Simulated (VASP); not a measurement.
**InSe: the band gap up a ladder of functionals**

Aim: the band gap of InSe at many levels of theory on one cell, with the cost of each. The levels: LDA, PBEsol, r2SCAN, TB-mBJ, AM05, BLYP, HSE06, r2SCAN0, PBE0, PBEsol + SOC and TB-mBJ + SOC. LASPH is on for some levels and off for others; the table marks which. The start is a computed cell from the Materials Project.

Main program and level: VASP 6.6.1; LDA; plane waves and PAW (In_d, Se), in the first sound run; inputs show where later runs differ.

### 1. Set-up

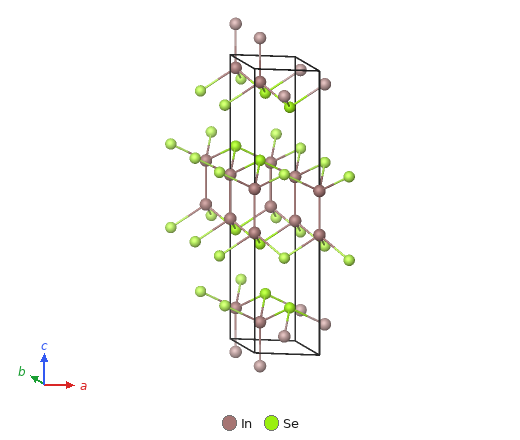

The starting structure, seen slightly off an axis (indium brown, selenium green). 1×2×1 cells are drawn. Some periodic images of atoms are drawn too.

As a file:

```xyz
8
Lattice="4.0473 0.0000 0.0000 -2.0237 3.5051 0.0000 0.0000 0.0000 18.0521" Properties=species:S:1:pos:R:3 pbc="T T T"
In    0.0000    0.0000   10.4231
In    0.0000    0.0000    7.6289
In    0.0000    2.3367   16.6550
In    0.0000    2.3367    1.3971
Se    2.0237    1.1684   15.3984
Se    2.0237    1.1684    2.6537
Se    0.0000    2.3367   11.6800
Se    0.0000    2.3367    6.3721
```

### 2. Bands with LDA, k 4×4×1

Levels along the symmetry lines show where the bands peak and cross; KPOINTS_OPT computes them in the converged potential. LDA, the lowest rung, knows the local density alone.

INCAR

```
SYSTEM = InSe
PREC = Accurate
ENCUT = 400
EDIFF = 1E-06
NELM = 100
ISMEAR = 0
SIGMA = 0.02
LREAL = .FALSE.
ALGO = Normal
GGA = CA
NBANDS = 59
LORBIT = 11
LWAVE = .FALSE.
LCHARG = .FALSE.
KPAR = 2
NCORE = 4
```

POSCAR

```
InSe
1.0
    4.0473293151      0.0000000000      0.0000000000
   -2.0236646576      3.5050900044      0.0000000000
    0.0000000000      0.0000000000     18.0520649100
In Se
4 4
Direct
    0.0000000000      0.0000000000      0.5773936800
    0.0000000000      0.0000000000      0.4226063200
    0.3333333300      0.6666666700      0.9226095100
    0.3333333300      0.6666666700      0.0773904900
    0.6666666700      0.3333333300      0.8530000700
    0.6666666700      0.3333333300      0.1469999300
    0.3333333300      0.6666666700      0.6470157200
    0.3333333300      0.6666666700      0.3529842800
```

KPOINTS

```
Automatic mesh
0
Gamma
4 4 1
0 0 0
```

KPOINTS_OPT

```
Line mode
12
Line-mode
Reciprocal
  0.00000000   0.00000000   0.00000000 GAMMA
  0.50000000   0.00000000   0.00000000 M

  0.50000000   0.00000000   0.00000000 M
  0.33333333   0.33333333   0.00000000 K

  0.33333333   0.33333333   0.00000000 K
  0.00000000   0.00000000   0.00000000 GAMMA

  0.00000000   0.00000000   0.00000000 GAMMA
  0.00000000   0.00000000   0.50000000 A

  0.00000000   0.00000000   0.50000000 A
  0.50000000   0.00000000   0.50000000 L

  0.50000000   0.00000000   0.50000000 L
  0.33333333   0.33333333   0.50000000 H

  0.33333333   0.33333333   0.50000000 H
  0.00000000   0.00000000   0.50000000 A

  0.50000000   0.00000000   0.50000000 L
  0.50000000   0.00000000   0.00000000 M

  0.33333333   0.33333333   0.00000000 K
  0.33333333   0.33333333   0.50000000 H
```

The projector-augmented-wave data sets are In_d and Se (PBE family, release 64).

Command:

```
mpirun -np 8 vasp_std
```

Numbers of over 12 decimals in the logs are rounded to 6 here.

The program printed:

```text
[banner, memory and clock lines left out]
running    8 mpi-ranks, on    1 nodes
 distrk:  each k-point on    4 cores,    2 groups
 distr:  one band on    4 cores,    1 groups

 POSCAR found type information on POSCAR InSe
 POSCAR found :  2 types and       8 ions
|                                                                             |
|               ----> ADVICE to this user running VASP <----                  |
|                                                                             |
|     You enforced a specific xc type in the INCAR file but a different       |
|     [... a line on the potential file left out ...]
|     I HOPE YOU KNOW WHAT YOU ARE DOING!                                     |
|                                                                             |

 LDA part: xc-table for (Slater(with rela. corr.)+CA(PZ))
 , standard interpolation
 POSCAR, INCAR and KPOINTS ok, starting setup
 FFT: planning ... GRIDC
 FFT: planning ... GRID_SOFT
 FFT: planning ... GRID
 WAVECAR not read
 entering main loop
       N       E                     dE             d eps       ncg     rms          rms(c)
DAV:   1     0.695298289758E+03    0.69530E+03   -0.28382E+04   472   0.117E+03
DAV:   2     0.721922925234E+02   -0.62311E+03   -0.59075E+03   472   0.331E+02
DAV:   3    -0.274419180233E+02   -0.99634E+02   -0.96438E+02   566   0.150E+02
DAV:   4    -0.340831026216E+02   -0.66412E+01   -0.65784E+01   560   0.399E+01
DAV:   5    -0.343370161953E+02   -0.25391E+00   -0.25378E+00   640   0.767E+00    0.983E+00
DAV:   6    -0.332459558286E+02    0.10911E+01   -0.12137E+00   640   0.161E+01    0.562E+00
DAV:   7    -0.331625552092E+02    0.83401E-01   -0.87068E-01   688   0.519E+00    0.141E+00
DAV:   8    -0.331528065563E+02    0.97487E-02   -0.92976E-02   680   0.265E+00    0.115E+00
DAV:   9    -0.331515103455E+02    0.12962E-02   -0.14071E-02   536   0.393E-01    0.603E-01
DAV:  10    -0.331504511474E+02    0.10592E-02   -0.14666E-03   760   0.322E-01    0.192E-01
DAV:  11    -0.331504521662E+02   -0.10188E-05   -0.55420E-04   600   0.161E-01    0.455E-02
DAV:  12    -0.331504471084E+02    0.50578E-05   -0.68605E-05   680   0.698E-02    0.253E-02
DAV:  13    -0.331504499806E+02   -0.28722E-05   -0.91521E-06   512   0.148E-02    0.486E-03
DAV:  14    -0.331504499505E+02    0.30171E-07   -0.70981E-07   336   0.908E-03
   1 F= -.33150450E+02 E0= -.33150450E+02  d E =-.163751E-16
 Start KPOINTS_OPT (optional k-point list driver)
k-point batch [1-4\108]
       N       E                     dE             ncg
DAV:   1     0.896966263387E+03    0.45421E+03      472
DAV:   2    -0.161703021990E+04   -0.25140E+04      472
DAV:   3    -0.205231586154E+04   -0.43529E+03      579
DAV:   4    -0.208030482773E+04   -0.27989E+02      592
DAV:   5    -0.208119934110E+04   -0.89451E+00      640
DAV:   6    -0.208123517942E+04   -0.35838E-01      744
DAV:   7    -0.208123605411E+04   -0.87469E-03      696
DAV:   8    -0.208123608294E+04   -0.28826E-04      744
DAV:   9    -0.208123608367E+04   -0.73450E-06      472
[...]
k-point batch [105-108\108]
       N       E                     dE             ncg
DAV:   1     0.656466126837E+03   -0.80818E+04      472
DAV:   2    -0.178289736471E+04   -0.24394E+04      472
DAV:   3    -0.216892666982E+04   -0.38603E+03      559
DAV:   4    -0.219327352461E+04   -0.24347E+02      600
DAV:   5    -0.219423277148E+04   -0.95925E+00      648
DAV:   6    -0.219427456388E+04   -0.41792E-01      784
DAV:   7    -0.219427498671E+04   -0.42283E-03      704
DAV:   8    -0.219427500930E+04   -0.22592E-04      752
DAV:   9    -0.219427500998E+04   -0.67394E-06      480
```

Wall time 42 s (8 MPI ranks of Intel Xeon 6975P-C (Granite Rapids), shared host); peak memory 1.6 GiB; 5.4 min of CPU time.

Lines that name or quote the potential files are left out of all logs, and their timing lines are given in words.

OUTCAR, selected parts (step 2):

```text
ion  position               nearest neighbor table
   1  0.000  0.000  0.577-   7 2.65   7 2.65   7 2.65   2 2.79
   2  0.000  0.000  0.423-   8 2.65   8 2.65   8 2.65   1 2.79
   3  0.333  0.667  0.923-   5 2.65   5 2.65   5 2.65   4 2.79
   4  0.333  0.667  0.077-   6 2.65   6 2.65   6 2.65   3 2.79
   5  0.667  0.333  0.853-   3 2.65   3 2.65   3 2.65
   6  0.667  0.333  0.147-   4 2.65   4 2.65   4 2.65
   7  0.333  0.667  0.647-   1 2.65   1 2.65   1 2.65
   8  0.333  0.667  0.353-   2 2.65   2 2.65   2 2.65

  LATTYP: Found a hexagonal cell.
 ALAT       =     4.0473293151
 C/A-ratio  =     4.4602411874

 Subroutine GETGRP returns: Found 12 space group operations
 (whereof 12 operations were pure point group operations)

The static configuration has the point symmetry D_3h.

 Found      4 irreducible k-points:

   k-points           NKPTS =      4   k-points in BZ     NKDIM =      4   number of bands    NBANDS=     59

   dimension x,y,z NGX =    28 NGY =   28 NGZ =  120
   dimension x,y,z NGXF=    56 NGYF=   56 NGZF=  240

   ENCUT  =  400.0 eV  29.40 Ry    5.42 a.u.   6.60  6.60 29.44*2*pi/ulx,y,z

   NELECT =      76.0000    total number of electrons

 k-points in reciprocal lattice and weights: Automatic mesh
   0.00000000  0.00000000  0.00000000       0.062
   0.25000000  0.00000000  0.00000000       0.375
   0.50000000  0.00000000  0.00000000       0.188
   0.25000000  0.25000000  0.00000000       0.375

 average (electrostatic) potential at core
       1 -97.8480       2 -97.8480       3 -97.8465       4 -97.8465       5 -54.7589
       6 -54.7589       7 -54.7611       8 -54.7611

 E-fermi :   2.8672

 k-point     1 :       0.0000    0.0000    0.0000
  band No.  band energies     occupation
    ...
     34       1.7686      2.00000
     35       1.7686      2.00000
     36       1.8186      2.00000
     37       1.8186      2.00000
     38       2.7551      2.00000
     39       3.2582      0.00000
     40       4.1068      0.00000
     41       4.8004      0.00000
     42       4.8426      0.00000
     43       7.1161      0.00000
    ...

 k-point     2 :       0.2500    0.0000    0.0000
  band No.  band energies     occupation
    ...
     34       1.1621      2.00000
     35       1.2280      2.00000
     36       1.3107      2.00000
     37       2.0528      2.00000
     38       2.3798      2.00000
     39       4.7680      0.00000
     40       4.8896      0.00000
     41       4.9572      0.00000
     42       5.2019      0.00000
     43       6.9385      0.00000
    ...

 k-point     3 :       0.5000    0.0000    0.0000
  band No.  band energies     occupation
    ...
     34       0.7940      2.00000
     35       0.8117      2.00000
     36       0.8867      2.00000
     37       1.2662      2.00000
     38       1.4007      2.00000
     39       4.3126      0.00000
     40       4.3489      0.00000
     41       4.5499      0.00000
     42       4.5931      0.00000
     43       6.2536      0.00000
    ...

  Total       -2.9973440     -2.9973440     -3.1894190      0.0000000      0.0000000     -0.0000000
  in kB      -18.7522145    -18.7522145    -19.9538889      0.0000000      0.0000000     -0.0000000
  external PRESSURE =     -19.1527726 kB  Pullay stress =       0.0000000 kB

  energy-cutoff  :      400.00
  volume of cell :      256.09
      direct lattice vectors                 reciprocal lattice vectors
     4.047329315  0.000000000  0.000000000     0.247076510  0.142649689  0.000000000
    -2.023664658  3.505090004  0.000000000     0.000000000  0.285299379  0.000000000
     0.000000000  0.000000000 18.052064910     0.000000000  0.000000000  0.055395325

 POSITION                                       TOTAL-FORCE (eV/Angst)
 -----------------------------------------------------------------------------------
      0.00000      0.00000     10.42315        -0.000000      0.000000     -0.041585
      0.00000      0.00000      7.62892        -0.000000      0.000000      0.041585
     -0.00000      2.33673     16.65501        -0.000000      0.000000      0.042489
     -0.00000      2.33673      1.39706        -0.000000      0.000000     -0.042489
      2.02366      1.16836     15.39841         0.000000     -0.000000      0.108448
      2.02366      1.16836      2.65365         0.000000     -0.000000     -0.108448
     -0.00000      2.33673     11.67997         0.000000     -0.000000     -0.107727
     -0.00000      2.33673      6.37210        -0.000000     -0.000000      0.107727
 -----------------------------------------------------------------------------------
    total drift:                                0.000018     -0.000010      0.000000

  FREE ENERGIE OF THE ION-ELECTRON SYSTEM (eV)
  ---------------------------------------------------
  free  energy   TOTEN  =       -33.1504499505 eV

  energy  without entropy=      -33.1504499505  energy(sigma->0) =      -33.15044995

 total charge
# of ion       s       p       d       tot
------------------------------------------
    1        0.866   0.671   9.888  11.424
    2        0.866   0.671   9.888  11.424
    3        0.865   0.671   9.888  11.424
    4        0.865   0.671   9.888  11.424
    5        1.475   2.320   0.021   3.816
    6        1.475   2.320   0.021   3.816
    7        1.475   2.320   0.021   3.816
    8        1.475   2.320   0.021   3.816
--------------------------------------------------
tot          9.362  11.963  39.636  60.962

[... 1 further part left out ...]
```

Spin-orbit coupling is off here; with elements this heavy it splits and shifts levels by tenths of an eV or more. The PAW data sets were made with PBE, though LDA sets exist; this is a small mismatch.

Numbers from this step:

| Item | Value |
| --- | --- |
| SCF cycles | 14 |
| electrons | 76 |
| bands | 59 |
| irreducible k-points | 4 |
| symmetry operations | 12 |
| free energy (TOTEN) | -33.15 eV |
| Fermi energy | 2.867 eV |
| pressure | -1.915 GPa |
| metallic | no |
| least gap on mesh and path | 0.5031 eV |
| least direct gap on mesh and path | 0.5031 eV |
| valence top at k | 0, 0, 0 |
| conduction bottom at k | 0, 0, 0 |
| least direct gap at k | 0, 0, 0 |

Electronic bands along the path, in eV, zero at the valence-band top; v1 is the highest filled band, c1 the lowest empty one:

| point | v4 | v3 | v2 | v1 | c1 | c2 | c3 | c4 |
| --- | --- | --- | --- | --- | --- | --- | --- | --- |
| Γ | -0.99 | -0.94 | -0.94 | 0.00 | 0.50 | 1.35 | 2.05 | 2.09 |
| M | -1.94 | -1.87 | -1.49 | -1.35 | 1.56 | 1.59 | 1.79 | 1.84 |
| K | -1.78 | -1.76 | -1.59 | -1.55 | 2.05 | 2.06 | 2.52 | 2.57 |
| Γ | -0.99 | -0.94 | -0.94 | 0.00 | 0.50 | 1.35 | 2.05 | 2.09 |
| A | -0.95 | -0.95 | -0.62 | -0.60 | 1.03 | 1.04 | 2.07 | 2.08 |
| L | -1.91 | -1.90 | -1.42 | -1.37 | 1.47 | 1.56 | 1.81 | 1.96 |
| H | -1.87 | -1.77 | -1.59 | -1.48 | 2.01 | 2.08 | 2.52 | 2.60 |
| A | -0.95 | -0.95 | -0.62 | -0.60 | 1.03 | 1.04 | 2.07 | 2.08 |
| jump to L | -1.91 | -1.90 | -1.42 | -1.37 | 1.47 | 1.56 | 1.81 | 1.96 |
| M | -1.94 | -1.87 | -1.49 | -1.35 | 1.56 | 1.59 | 1.79 | 1.84 |
| jump to K | -1.78 | -1.76 | -1.59 | -1.55 | 2.05 | 2.06 | 2.52 | 2.57 |
| H | -1.87 | -1.77 | -1.59 | -1.48 | 2.01 | 2.08 | 2.52 | 2.60 |

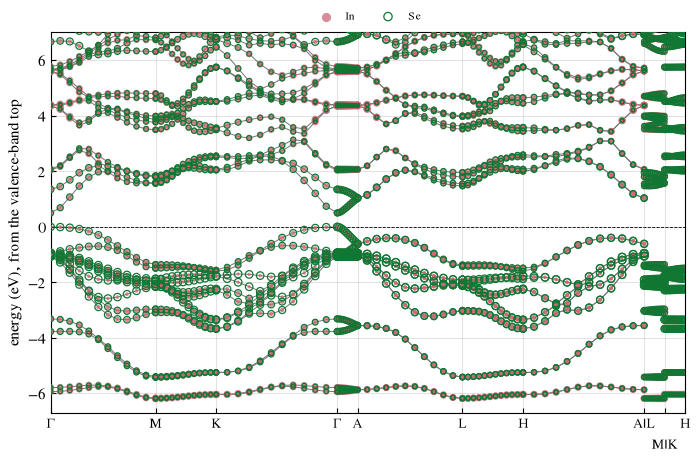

Electronic bands along the path; dots are coloured as in the legend, and their area grows with the weight.

Force by atom:

```
atom  x (eV/Å)  y (eV/Å)  z (eV/Å)   size
 In1     0.000     0.000    -0.042  0.042
 In2     0.000     0.000     0.042  0.042
 In3     0.000     0.000     0.042  0.042
 In4     0.000     0.000    -0.042  0.042
 Se5     0.000     0.000     0.108  0.108
 Se6     0.000     0.000    -0.108  0.108
 Se7     0.000     0.000    -0.108  0.108
 Se8     0.000     0.000     0.108  0.108
```

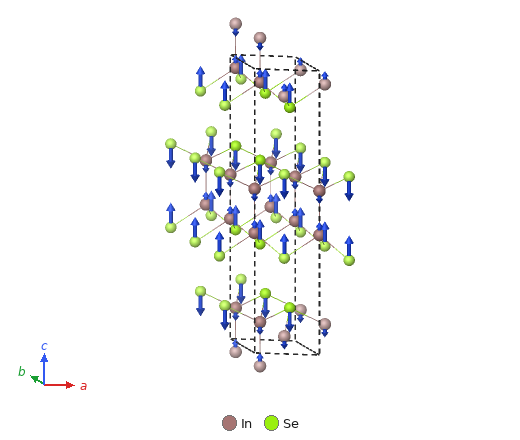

Force as arrows, the longest 0.108 eV/Å. 1×2×1 cells are drawn. Some periodic images of atoms are drawn too.

The gap is 0.50 eV, direct at Γ.

(Part 1 of 6 ends here.)

[Lines on the potential files, build, host, timing and source positions are cut from VASP's logs without a mark.]

[Logs are printed without paths, hosts, clocks, repeated set-up lines and the standing remarks that a program may print on its own settings, such as how far it seeks lower states.]

[Hosts, paths, dates, database ids (printed as entryN), source tags and the programs' standing remarks are cut or masked in the printed files.]

[A measured line is paired with the nearest computed mode of its activity, which favours agreement.]

[In band tables of VASP the shares of atoms and orbitals are scaled to a sum of 1 inside the atoms' spheres.]
